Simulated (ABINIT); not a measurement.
# BeSe (F-43m): a self-consistent loop beyond G0W0, cycle by cycle, part 3 of 3

Wanted: G0W0 and self-consistent gaps of BeSe (F-43m), with the cost of the cycles.

ABINIT 10.8.3; PBE and many-body steps on it, plane waves. Known limits of the many-body steps: not at the basis limit; no spin-orbit coupling; coarse k mesh.

So far. Step 10 (evGW, cycle 1): Against G0W0 in ABINIT (4×4×4 mesh, 44 bands, screening to 106.1 eV, Godby-Needs plasmon pole), the gap moves by +0.323 eV. Step 13 (evGW, cycle 2): Against the cycle before, the gap moves by +0.019 eV.

The database entry behind the starting cell differs from later determinations by our own check (about 1.3 % short), so it need not match the best structure at ambient conditions.

### 15. Screening, 4×4×4 mesh, 44 bands, screening to 106.1 eV

This step: RPA screening on PBE from quasiparticle energies, plane waves, norm-conserving pseudopotentials.

Input file run.abi:

```
acell 3*1.0 Angstrom
rprim 
  0.000000000000 2.535000000000 2.535000000000
  2.535000000000 -0.000000000000 2.535000000000
  2.535000000000 2.535000000000 -0.000000000000
ntypat 2
znucl 4 34
natom 2
typat 1 2
xred 
  0.000000000000 0.000000000000 0.000000000000
  0.250000000000 0.250000000000 0.250000000000
pp_dirpath "pseudos"
pseudos "Be.upf, Se.upf"
ecut 49
ngkpt 4 4 4
nshiftk 1
shiftk 0 0 0
kptopt 1
chksymbreak 0
istwfk *1
occopt 1
irdwfk 1
optdriver 3
nband 44
ecuteps 3.9
inclvkb 2
awtr 1
symchi 1
irdqps 1
gwcalctyp 10
nqptdm 7
qptdm 
  0.2500000000 0.0000000000 0.0000000000
  0.5000000000 0.0000000000 0.0000000000
  0.2500000000 0.2500000000 0.0000000000
  0.5000000000 0.2500000000 0.0000000000
  -0.2500000000 0.2500000000 0.0000000000
  0.5000000000 0.5000000000 0.0000000000
  -0.2500000000 0.5000000000 0.2500000000
indata_prefix "in"
outdata_prefix "out"
tmpdata_prefix "tmp"
```

Input file mrgscr.stdin:

```
2
merged
q0_SCR
out_SCR
1
```

Run with:

```sh
$ OMP_NUM_THREADS=1 mpirun -n 4 abinit run.abi > log; mrgscr < mrgscr.stdin
```

Numbers of over 12 decimals in the logs are rounded to 6 here.

Output:

```text
.Version 10.8.3 of ABINIT. v10.8.2 released Aug 2026.

 Symmetries : space group F-4 3 m (#216); Bravais cF (face-center cubic)
[... echo of the input left out ...]
== DATASET  1 ==================================================================
-   mpi_nproc: 4, omp_nthreads: 1 (-1 if OMP is not activated)

--- !DatasetInfo
iteration_state: {dtset: 1, }
dimensions: {natom: 2, nkpt: 8, mband: 44, nsppol: 1, nspinor: 1, nspden: 1, mpw: 3647, }
cutoff_energies: {ecut:  49.0, pawecutdg:  -1.0, }
[...]
q-point number  1        q = ( 0.250000, 0.000000, 0.000000) [r.l.u.]
--------------------------------------------------------------------------------
[... chi0 elements left out ...]
  Average fulfillment of the sum rule on Im[epsilon] for q-point    2 :     37.95  [%]

--------------------------------------------------------------------------------
  q-point number  2        q = ( 0.500000, 0.000000, 0.000000) [r.l.u.]
--------------------------------------------------------------------------------
[... chi0 elements left out ...]
  Average fulfillment of the sum rule on Im[epsilon] for q-point    3 :     33.78  [%]

 [... 5 further q-points ...]
```

The job ended after 11 s (4 MPI ranks of Intel Xeon Platinum 8259CL at 2.50GHz (Skylake/Cascade Lake), shared host; peak memory 0.55 GiB; 44 s of CPU time).

This step gave:

```
plasma frequency                    : 34.42 eV
plane waves in the screening matrix : 65
```

This screening reads the quasiparticle levels of the cycle before.

### 16. evGW, cycle 3

This step: evGW on PBE, plane waves, norm-conserving pseudopotentials.

run.abi, as its differences from that of step 15:

```diff
@@ -23,12 +23,10 @@
 irdwfk 1
-optdriver 3
+optdriver 4
 nband 44
-ecuteps 3.9
-inclvkb 2
-awtr 1
-symchi 1
-irdqps 1
 gwcalctyp 10
-nqptdm 7
-qptdm 
+ecutsigx 49
+symsigma 1
+nkptgw 8
+kptgw 
+  0.0000000000 0.0000000000 0.0000000000
   0.2500000000 0.0000000000 0.0000000000
@@ -40,2 +38,15 @@
   -0.2500000000 0.5000000000 0.2500000000
+bdgw 
+  12 18
+  12 18
+  12 18
+  12 18
+  12 18
+  12 18
+  12 18
+  12 18
+ecuteps 3.9
+irdscr 1
+ppmodel 1
+irdqps 1
 indata_prefix "in"
```

Run with:

```sh
$ OMP_NUM_THREADS=1 mpirun -n 4 abinit run.abi > log
```

Output:

```text
.Version 10.8.3 of ABINIT. v10.8.2 released Aug 2026.

 Symmetries : space group F-4 3 m (#216); Bravais cF (face-center cubic)
[... echo of the input left out ...]
== DATASET  1 ==================================================================
-   mpi_nproc: 4, omp_nthreads: 1 (-1 if OMP is not activated)

--- !DatasetInfo
iteration_state: {dtset: 1, }
dimensions: {natom: 2, nkpt: 8, mband: 44, nsppol: 1, nspinor: 1, nspden: 1, mpw: 3647, }
cutoff_energies: {ecut:  49.0, pawecutdg:  -1.0, }
[...]
.  kptgw no:  3; Maximum DeltaE = (  -0.001  -0.000) for band index:  7
[...]
.  kptgw no:  7; Maximum DeltaE = (   0.002  -0.000) for band index:  6
.  kptgw no:  8; Maximum DeltaE = (   0.000   0.000) for band index:  6

== END DATASET(S) ==============================================================
================================================================================

 -outvars: echo values of variables after computation  --------
           etotal      0.0000000000E+00
            nband          44
             nkpt           8
          spgroup         216
 [... the other variables as echoed above ...]

 Calculation completed.
```

It took 20 s on 4 MPI ranks; peak memory 0.97 GiB.

This step gave:

- quasiparticle gap on the mesh: 3.673 eV
- gap of the density functional on the mesh: 2.536 eV
- k of the valence top: 0, 0, 0
- k of the conduction bottom: 0.5, 0.5, 0
- least direct quasiparticle gap on the computed points: 6.197 eV

Against the cycle before, the gap moves by +0.001 eV.

### 17. Side by side

Times are wall times on 4 MPI ranks of Intel Xeon Platinum 8259CL at 2.50GHz (Skylake/Cascade Lake), shared host, good to a factor of about two. A run's time includes the screening step that it read.

| run | mesh | bands | screening cutoff (eV) | DFT gap (eV) | gap on the mesh (eV) | direct (eV) | ε∞ used | time |
| --- | --- | --- | --- | --- | --- | --- | --- | --- |
| G0W0 | 4×4×4 | 44 | 106.1 | 2.536 | 3.330 | 5.793 | 6.94 | 17 s |
| evGW0, cycle 1 | 4×4×4 | 44 | 106.1 | 2.536 | 3.500 | 6.034 | 6.94 | 34 s |
| evGW0, cycle 2 | 4×4×4 | 44 | 106.1 | 2.536 | 3.449 | 5.946 | 6.94 | 32 s |
| evGW0, cycle 3 | 4×4×4 | 44 | 106.1 | 2.536 | 3.449 | 5.949 | 6.94 | 32 s |
| evGW, cycle 1 | 4×4×4 | 44 | 106.1 | 2.536 | 3.653 | 6.176 | 5.95 | 35 s |
| evGW, cycle 2 | 4×4×4 | 44 | 106.1 | 2.536 | 3.672 | 6.196 | 5.82 | 37 s |
| evGW, cycle 3 | 4×4×4 | 44 | 106.1 | 2.536 | 3.673 | 6.197 | 5.81 | 36 s |

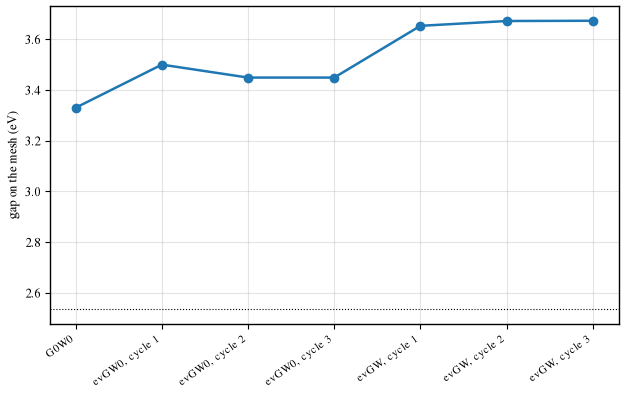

The gap through the cycles; the dotted line is the starting gap.

### 18. Results

- G0W0: 3.330 eV
- evGW0, cycle 1: 3.500 eV
- evGW0, cycle 2: 3.449 eV
- evGW0, cycle 3: 3.449 eV
- evGW, cycle 1: 3.653 eV
- evGW, cycle 2: 3.672 eV
- evGW, cycle 3: 3.673 eV
- known limits: not at the basis limit; no spin-orbit coupling; coarse k mesh

**Reading.** Only the bands that the input lists are updated; the others, empty or deep, keep the functional's energies or take a rigid shift. The evGW loop starts from the last levels of evGW0, so its cycles and time come on top of those. evGW0 ends at 3.45 eV, +0.12 eV from G0W0, after 3 cycles that took 60 s beside the first screening; the last moved the gap by 0.000 eV. evGW ends at 3.67 eV, +0.34 eV from G0W0, after 3 cycles that took 1.8 min beside the first screening; the last moved the gap by 0.001 eV. The first cycle of evGW0 takes the full correction, without the factor Z, so it overshoots the one-shot value. Bands and cutoff are finite, so the gap is not at the basis limit. The miss can reach some tenths of an eV and take either sign; the mesh is an error of its own. The 4×4×4 mesh is coarse for this cell, which bears on the long-range parts of exchange and screening. In the updated screening the q = 0 part is built from Kohn-Sham bands under a rigid shift, the other q from the quasiparticle levels. The many-body steps are scalar-relativistic: spin-orbit coupling is not in them.

[Paths, hosts, dates, memory and timing lines, banners, echoed tables and standing remarks are left out of the program output.]

[Logs are printed without paths, hosts, clocks, repeated set-up lines and the standing remarks that a program may print on its own settings, such as how far it seeks lower states.]

[Runs of the session that timed out or met a known fault of the program may be left out.]

[Hosts, paths, dates, database ids (printed as entryN), source tags and the programs' standing remarks are cut or masked in the printed files.]

[G0W0 gaps are taken among the corrected bands and points alone; a level outside them can change the order at an edge.]

[Where the unnamed code stands beside ABINIT at settings called matched, ABINIT's density can come from a denser mesh and the files from another edition; pairs whose starting gaps differed by over 0.03 eV were left out, so agreement reads better than it is.]
